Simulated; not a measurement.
# Lattice dynamics of BaCeO3 (Pm-3m), part 2 of 3

How does BaCeO3 (Pm-3m) vibrate, and is this structure a minimum?

DFT PBEsol+U, scalar-relativistic, plane waves, PAW.

So far. Step 3 (Relaxing to small forces for the phonons): The forces vanish by symmetry and the pressure is 0.008 GPa, within the tolerances set. The cell now holds 17.36 Å³/atom. The relaxed cell has a = 4.428 Å (conventional setting).

The database entry behind the starting cell is an old determination (1934), so it need not match the best structure at ambient conditions.

### 4. Modes at Γ

The zone centre comes first: it holds the modes that light can see, as far as symmetry allows. The response to a homogeneous field gives the Born charges and the dielectric tensor.

The input, input.yaml:

```yaml
crystal:
  lattice:
    - [4.4276656135, 0.0, 0.0]
    - [0.0, 4.4276656135, 0.0]
    - [0.0, 0.0, 4.4276656135]
  atoms:
    - { symbol: Ba, position: [0.0, 0.0, 0.0] }
    - { symbol: Ce, position: [0.5, 0.5, 0.5] }
    - { symbol: O, position: [0.5, 0.5, 0.0] }
    - { symbol: O, position: [0.0, 0.5, 0.5] }
    - { symbol: O, position: [0.5, 0.0, 0.5] }
kpoints:
  mp_grid: { grid: [4, 4, 4] }
hamiltonian:
  xc: pbesol
  hubbard: { sites: [{ species: Ce, l: f, u_eff: 5.0 }] }
scf:
  occupations: { method: fixed }
  convergence: { dr2_threshold: 1.0e-10 }
output:
  eigenvalues: true
phonons:
  method: dfpt
  dielectric: true
  rigid_motions: translations
```

The run is started by

```bash
$ dft run input.yaml --threads 8 --pin off --max-ram 14336MiB --backend cpu --events-out ev --progress --plain --runs-dir out
```

Numbers of over 12 decimals in the logs are rounded to 6 here.

Log:

```text
[...]
Crystal: 5 atoms, lattice volume = 86.801 Å³
Basis set: ecut = 420 eV, 1743 PW (Γ), exchange–correlation on 60×60×60 points (8 copies of the dense FFT grid, shifted against one another)
Bands: 25, of which v1, the nominal top of the filled ones, is band 20 counted from 1 (19 counted from 0)
Symmetry: 48 space group operations
k-points: 30 of 64 (irreducible under 2 space group operations, time reversal used)
[...]
SCF iter   1: F=—  HF=-14039.726712 eV  |F-HF|=—  |Δ(HF+E_count)|=         —  Δρ=1.43e-1  dr2=8.71e0  ethr=3.10e-3  ⟨swp⟩=5.5  Hψ=3572  notcnv=0  defer=74
[...]
SCF iter  13: F=-14036.045550 eV  HF=-14036.045550 eV  |F-HF|=7.28e-11  |Δ(HF+E_count)|=  3.02e-10  Δρ=2.83e-7  dr2=7.97e-11  ethr=1.00e-12  ⟨swp⟩=16.2  Hψ=6730  notcnv=0
SCF 1 converged in 13 iterations: F = -14036.045550 eV  dr2 = 7.97e-11
[...]
NSCF: frozen V_eff on 10 k-points
[...]
DFPT response loops at q = (0, 0, 0) (fractional): preconditioner auto → none (the input reference at scf.mixing.eps_inf says where Resta's filter doesn't serve); β = 0.50; Anderson in place of MSR1; while a model of the screening serves, it and β = 1 on shorter waves in the place of filter and β
DFPT response loops at Γ: preconditioner auto → none (the input reference at scf.mixing.eps_inf says where Resta's filter doesn't serve); β = 0.50; Broyden in place of MSR1
── the response to a field inside a basis, on 6×6×6 k-points: an SCF that follows is theirs, and a resumed run solves both again ──
Bands: 21, of which v1, the nominal top of the filled ones, is band 20 counted from 1 (19 counted from 0)
k-points: 10 of 216
[...]
Eigensolver: Dense (10 Hₖ)
SCF iter   1: F=—  HF=-14036.035811 eV  |F-HF|=—  |Δ(HF+E_count)|=         —  Δρ=5.74e-4  dr2=1.44e-4  ethr=1.00e-1
[...]
SCF iter   7: F=-14036.035795 eV  HF=-14036.035795 eV  |F-HF|=4.55e-11  |Δ(HF+E_count)|=  4.37e-11  Δρ=2.44e-7  dr2=6.34e-11  ethr=1.97e-12
SCF 1 converged in 7 iterations: F = -14036.035795 eV  dr2 = 6.34e-11
[...]
WARN: field response: ε∞ stands inside a basis, on 6×6×6 points; the force constants stand on the 4×4×4 k-mesh, whose period is 13.58 times the interband length at k = (0.0000, 0.0000, 0.0000), direct gap 3.323 eV, under 14: take them and everything formed from them as unconverged, and compare with a denser kpoints.mp_grid
SCF converged after 13 iterations
Free energy (F): -14036.045550 eV
[...]
Internal energy: -14036.045550 eV  (E = F + TS)
E sigma→0 (E₀):  -14036.045550 eV
Fermi energy:    9.150915 eV
[...]
--- Band table (eV; the first three rows and the last of 30) ---
  k-point 0: bands = [... 16 lower, 7.9391, 9.1509, 9.1509, 9.1509, 12.4743, 12.6913, 12.6913, 12.6913, ... 1 higher]
  k-point 1: bands = [... 16 lower, 7.7415, 7.8888, 9.1007, 9.1007, 12.4415, 12.5158, 12.5158, 12.5674, ... 1 higher]
  k-point 2: bands = [... 16 lower, 7.5316, 7.5316, 9.0668, 9.0668, 12.3682, 12.4235, 12.4761, 12.4761, ... 1 higher]
  k-point 29: bands = [... 16 lower, 7.1296, 8.7916, 8.7916, 8.7916, 12.0321, 12.0321, 12.0321, 12.3858, ... 1 higher]
Occupation matrices written to <dir>
--- Phonons (Γ-DFPT): 4 representative perturbations + reference (Σ response iterations 33) ---
  k mesh reduced under 2 symmetry operations, with k and −k counted as one. Each operation leaves every solved perturbation unchanged. A smaller set is not considered because the run has a Hubbard term
  ASR residual: 2.931e-4 → 0.000e0 eV/Å²; symmetrization residual: 7.228e-8 eV/Å²
  ASR residual per site (eV/Å²): 2.96e-5 2.93e-4 1.63e-4 1.63e-4 1.63e-4
  Γ frequencies (cm⁻¹): -90.85 -90.85 -90.85 0.00 0.00 0.00 34.32 34.32 34.32 161.13 161.13 161.13 459.01 459.01 459.01
  ε∞ (high-frequency dielectric tensor):
        5.021663     0.000000     0.000000
        0.000000     5.021663     0.000000
        0.000000     0.000000     5.021663
  softest optical mode at Γ: -90.85 cm⁻¹; the repairs (sum rule, projections) moved no ω² at Γ by more than (1.67 cm⁻¹)²
  Born effective charges Z* (e; rows j = field, columns β = displacement):
    site 0:
         2.73885   -0.00000   -0.00000
        -0.00000    2.73885    0.00000
         0.00000    0.00000    2.73885
    site 1:
         5.61176   -0.00000   -0.00000
        -0.00000    5.61176    0.00000
         0.00000    0.00000    5.61176
    site 2:
        -1.68952    0.00000   -0.00000
         0.00000   -1.68952    0.00000
         0.00000    0.00000   -4.97157
    site 3:
        -4.97157    0.00000   -0.00000
         0.00000   -1.68952    0.00000
         0.00000    0.00000   -1.68952
    site 4:
        -1.68952   -0.00000    0.00000
        -0.00000   -4.97157    0.00000
        -0.00000   -0.00000   -1.68952
  Z* charge neutrality: 3.428e-3 e pre-enforcement
  solved inside a basis spanned on kpoints, on 6×6×6 k-points, its susceptibility summed on 8×8×8: ε∞ is read to err by 1.3e-2, Z* by 2.6e-2 e (field_mesh: kpoints solves on kpoints); Z* is corrected for what the basis lacks
  optical modes at Γ without the LO–TO term, one row a degenerate level:
      ω (cm⁻¹)  modes    IR ((D/Å)²/amu)
        -90.85      3            32.6150
         34.32      3             0.0000
        161.13      3            18.7664
        459.01      3            99.5770
  optical modes at Γ + LO–TO along q̂ = [1.0000, 0.0000, 0.0000]:
      ω (cm⁻¹)  modes    IR ((D/Å)²/amu)
        -90.85      2            21.7433
         34.32      3             0.0000
         85.09      1             0.6533
        161.13      2            12.5109
        229.21      1             3.1816
        459.01      2            66.3846
        644.08      1            46.4845
  optical modes at Γ + LO–TO along q̂ = [0.0000, 1.0000, 0.0000]:
      ω (cm⁻¹)  modes    IR ((D/Å)²/amu)
        -90.85      2            21.7433
         34.32      3             0.0000
         85.09      1             0.6533
        161.13      2            12.5109
        229.21      1             3.1816
        459.01      2            66.3846
        644.08      1            46.4845
  optical modes at Γ + LO–TO along q̂ = [0.0000, 0.0000, 1.0000]:
      ω (cm⁻¹)  modes    IR ((D/Å)²/amu)
        -90.85      2            21.7433
         34.32      3             0.0000
         85.09      1             0.6533
        161.13      2            12.5109
        229.21      1             3.1816
        459.01      2            66.3846
        644.08      1            46.4845
```

Wall time 18 s (8 threads of AMD EPYC 7R43, shared host); peak memory 1.2 GiB; 1.8 min of CPU time.

In the SCF lines HF is the Harris–Foulkes energy and dr2 the Hartree energy of the density residual, in eV; the loop may stop once dr2 is under the threshold and the program's other checks hold. Hψ counts applications of the Hamiltonian.

This step gave:

```yaml
sum_rule_residual_before_enforcement: 2.93e-4 eV/Å²
miss_of_the_charge_sum_rule: 0.003428 e
estimated_error_of_the_dielectric_tensor: 0.01339
estimated_error_of_the_born_charges: 0.02619 e
point_group: m-3m
highest_optical_mode_at_the_zone_centre_no_lo_to_term: 459.0 cm⁻¹
lowest_optical_zone_centre_mode: -90.85 cm⁻¹
mean_high_frequency_dielectric_constant: 5.022
largest_born_charge_third_of_the_trace: 5.612 e
top_of_the_zone_centre_spectrum_with_the_field: 644.1 cm⁻¹
```

Without the LO-TO term. Patterns of degenerate modes are one choice out of their space. The modes at Γ (shares of kinetic energy by element, %) (negative means imaginary):

```
mode  frequency (cm⁻¹)  symmetry  Ba %  Ce %  O %
   1             -90.8       T1u    39     4   57
   2             -90.8       T1u    39     4   57
   3             -90.8       T1u    39     4   57
   4               0.0  acoustic    42    43   15
   5               0.0  acoustic    42    43   15
   6               0.0  acoustic    42    43   15
   7              34.3       T2u     0     0  100
   8              34.3       T2u     0     0  100
   9              34.3       T2u     0     0  100
  10             161.1       T1u    19    48   33
  11             161.1       T1u    19    48   33
  12             161.1       T1u    19    48   33
  13             459.0       T1u     0     5   95
  14             459.0       T1u     0     5   95
  15             459.0       T1u     0     5   95
```

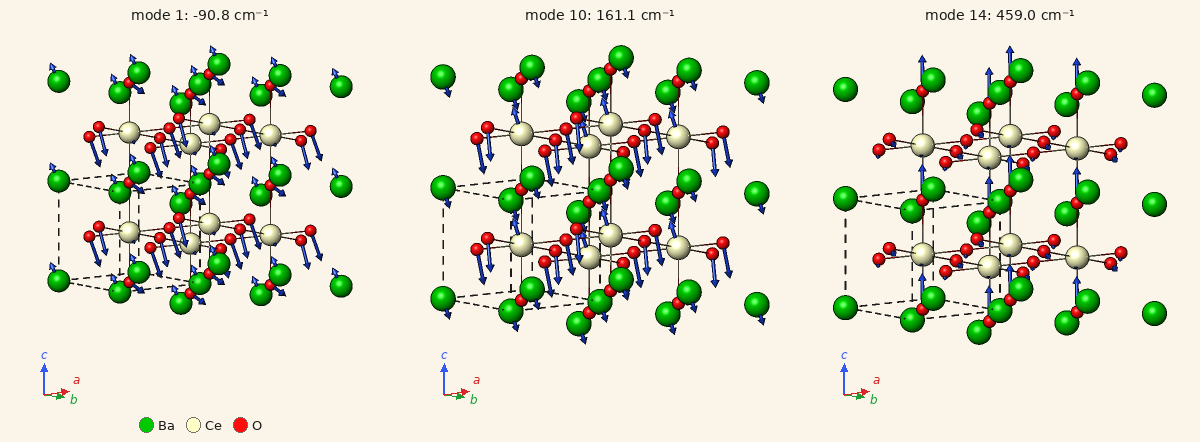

Displacement patterns of modes 1, 10 and 14 at Γ; arrows are exaggerated. 2×2×2 cells are drawn. Some periodic images of atoms are drawn too.

Optical modes at the zone centre, without and with the macroscopic field of the longitudinal modes; each column is sorted by frequency, so a row need not hold one and the same mode. Modes with and without the field, by row:

```
rank among optical modes  no field (cm⁻¹)  q along (1, 0, 0) (cm⁻¹)
                       1            -90.8                     -90.8
                       2            -90.8                     -90.8
                       3            -90.8                      34.3
                       4             34.3                      34.3
                       5             34.3                      34.3
                       6             34.3                      85.1
                       7            161.1                     161.1
                       8            161.1                     161.1
                       9            161.1                     229.2
                      10              459                       459
                      11              459                       459
                      12              459                     644.1
```

Born charge (rows field, columns displacement) (e), principal values of the symmetric part by kind of site:

```
atom  atoms with these values    low  middle   high   mean
 Ba1                        1   2.74    2.74   2.74   2.74
 Ce2                        1   5.61    5.61   5.61   5.61
  O3                        3  -4.97   -1.69  -1.69  -2.78
```

In full for Ce2:

```
5.61 0.00 0.00
0.00 5.61 0.00
0.00 0.00 5.61
```

High-frequency dielectric tensor:

```
5.02 0.00 0.00
0.00 5.02 0.00
0.00 0.00 5.02
```

Transverse modes; imaginary modes are left out. Infrared lines, with heights relative to the strongest:

```
position (cm⁻¹)  label  relative intensity
             34    T2u                 0.0
            161    T1u                  19
            459    T1u                 100
```

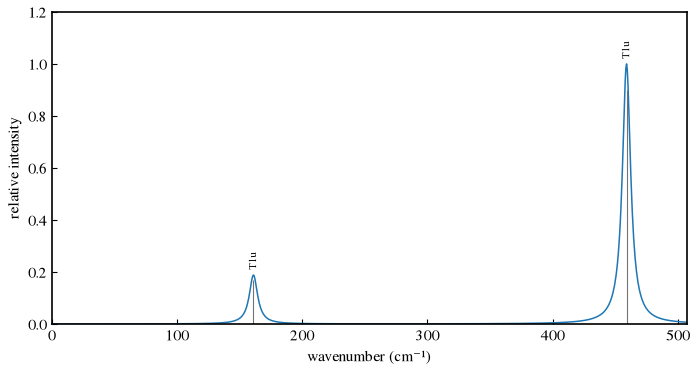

The infrared spectrum, broadened with Lorentzians of width 8 cm⁻¹; bars mark the lines.

Before it was imposed, the acoustic sum rule was missed by 2.9e-4 eV/Å² and the charge sum rule by 0.0034 e. Small misses are needed for a sound result but don't prove that mesh and cutoff are converged. The lowest optical mode is imaginary, 90.8i cm⁻¹, so the energy falls along it.

The log warns of the k mesh: “the force constants stand on the 4×4×4 k-mesh, whose period is 13.58 times the interband length at k = (0.0000, 0.0000, 0.0000), direct gap 3.323 eV, under 14: take them and everything formed from them as unconverged”.

[end of part 2 of 3]

[Logs are printed without paths, hosts, clocks, repeated set-up lines and the standing remarks that a program may print on its own settings, such as how far it seeks lower states.]

[Hosts, paths, dates, database ids (printed as entryN), source tags and the programs' standing remarks are cut or masked in the printed files.]
